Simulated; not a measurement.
# Structure of PbS

PbS (space group Cmcm, No. 63); a = 4.057 Å, b = 11.410 Å and c = 4.194 Å. Cell and atoms were relaxed with LDA.

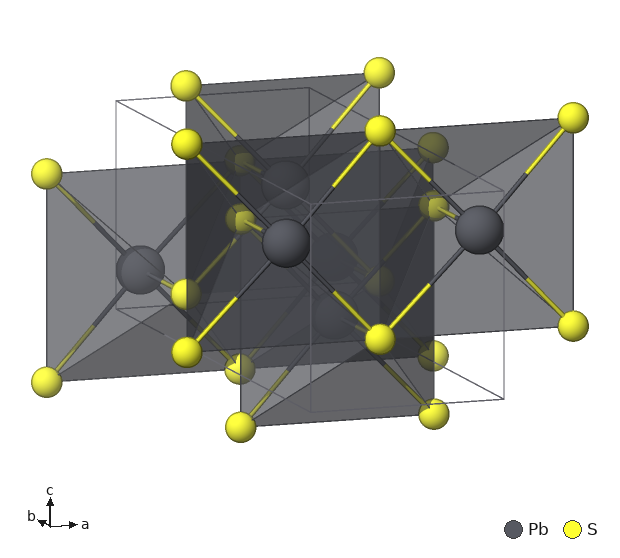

The Pb atoms sit inside the shaded polyhedra. The frame is the conventional cell. Atoms beyond the cell are drawn where they complete the neighbours of those inside.

Each Pb has five S neighbours, one at 2.67 Å and four at 2.92 Å, at the corners of a distorted square pyramid. The PbS₅ square pyramids share edges and corners with one another. Each S is bound to five Pb. The bonds drawn link the atoms into layers; none run from one layer to the next.

With 4 formula units in a cell of 194.1 Å³ the density is 8.19 g/cm³.

Cost of the run (cell relaxation, LDA, PbS, 4 atoms, k-mesh 6×6×6, cutoff 420 eV): 17 s of wall time on 4 threads of Arm Neoverse V2, shared host.
